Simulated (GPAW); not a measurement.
Consider KAgF3 (Cmmm).

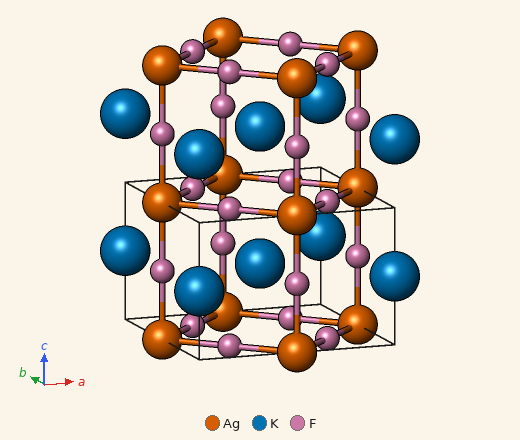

The structure (silver orange, potassium blue, fluorine pink). 1×1×2 conventional cells are drawn. Some periodic images of atoms are drawn too.

```xyz
5
Lattice="3.0930 -3.1350 0.0000 3.0930 3.1350 0.0000 0.0000 0.0000 4.1500" Properties=species:S:1:pos:R:3 pbc="T T T"
Ag    3.0930    0.0000    0.0000
K     0.0000    0.0000    2.0750
F     3.0930    0.0000    2.0750
F     1.5465    1.5675    0.0000
F     1.5465   -1.5675    0.0000
```

Absorber: atom 1, with 2 F at 2.08 Å and 4 F at 2.20 Å (distorted octahedral, site symmetry mmm). Method: GPAW, PBE, excited-electron core hole (neutral cell), 10-atom cell with 6.1 Å between holes, 4×4×4 k points, dipole transitions, Gaussian full width 2.4 eV up to 4 eV, rising linearly to 3.5 eV at 25 eV.

Question: Where do the maxima of the Ag L₃ edge fall?

Main maxima up to 30 eV above the zero (height): 0.2 eV (0.79), 9.4 eV (0.79) and 17.6 eV (2.81). At an L edge the dipole rule selects empty d (and weakly s) states on the absorber, and this run shows no strong white line at the onset. 

The Ag L₃ spectrum (energy from the lowest empty level; intensity scaled to a mean of 1 over the first 20 eV; polarised curves are means over the symmetry-equivalent atoms):

```tsv
E (eV)	isotropic	ε ∥ x	ε ∥ y	ε ∥ z
-2.0	0.10	0.07	0.07	0.15
-0.5	0.67	0.48	0.49	1.03
1.0	0.55	0.39	0.40	0.85
2.5	0.11	0.12	0.11	0.11
4.0	0.22	0.30	0.27	0.10
5.5	0.36	0.47	0.41	0.19
7.0	0.40	0.48	0.44	0.28
8.5	0.68	0.77	0.74	0.52
10.0	0.76	0.83	0.84	0.62
11.5	0.75	0.79	0.80	0.67
13.0	0.96	0.97	0.97	0.94
14.5	1.14	1.13	1.14	1.14
16.0	2.00	2.02	2.02	1.95
17.5	2.80	2.82	2.82	2.76
19.0	2.24	2.25	2.22	2.24
20.5	1.57	1.58	1.56	1.56
22.0	1.40	1.41	1.42	1.36
23.5	1.65	1.67	1.70	1.57
25.0	2.15	2.24	2.25	1.96
26.5	2.58	2.72	2.74	2.27
28.0	3.02	3.14	3.18	2.74
29.5	3.56	3.59	3.62	3.47
31.0	3.81	3.75	3.70	3.98
```

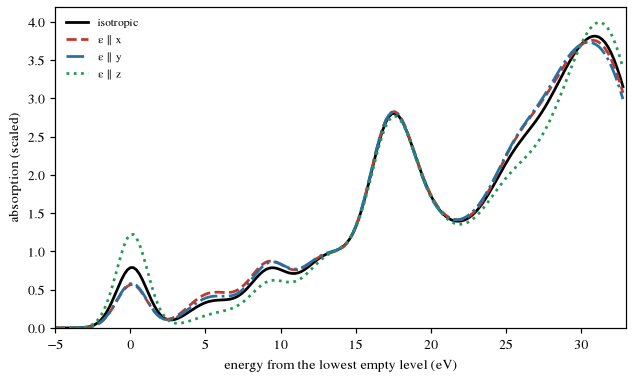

The Ag L₃ edge.

Only the L₃ part is meant: spin–orbit coupling of the core level isn't computed and the L₂ copy isn't added. The script folds with a Gaussian, whereas the core hole's own line is a Lorentzian, so the onset is too steep and the first peak too high. The primitive cell holds an odd number of electrons, so a spin-paired run has to come out metallic; that is right for a metal, but some such compounds are magnetic or distorted insulators. The holes are only 6.1 Å apart, so the shape is probably not converged with cell size; no larger cell was run here. The mesh is coarse (0.36 Å⁻¹ between points), so small maxima may be mesh ripples. Lifetime broadening is put in by hand, and intensities beyond about 20 eV depend on it and on the partial waves. The structure is a published determination, not relaxed.

Wall times of the underlying runs (GPAW, PBE, KAgF3, cutoff 500 eV), all on 2 MPI ranks of Arm Neoverse V1, shared host:

| run | atoms | k-mesh | spectrum's k-mesh | empty bands | core hole | wall time |
| --- | --- | --- | --- | --- | --- | --- |
| SCF | 5 | 6×6×6 | – | – | – | 42 s |
| core-level spectrum | 10 | 4×4×4 | 4×4×4 | 99 | XCH | 3.2 min |

[Banner, clock and machine lines of the logs are left out without a mark of their own.]

[Logs are printed without paths, hosts, clocks, repeated set-up lines and the standing remarks that a program may print on its own settings, such as how far it seeks lower states.]

[Hosts, paths, dates, database ids (printed as entryN), source tags and the programs' standing remarks are cut or masked in the printed files.]

[Lists of maxima count a maximum above −3 eV only where it reaches 4 % of the highest in the window and stands out from its surroundings by 2 % of it (1.5 % where it reaches 55 %); shoulders and weaker maxima are passed over, and of the rest the first, up to two pre-edge ones and the few strongest are named.]
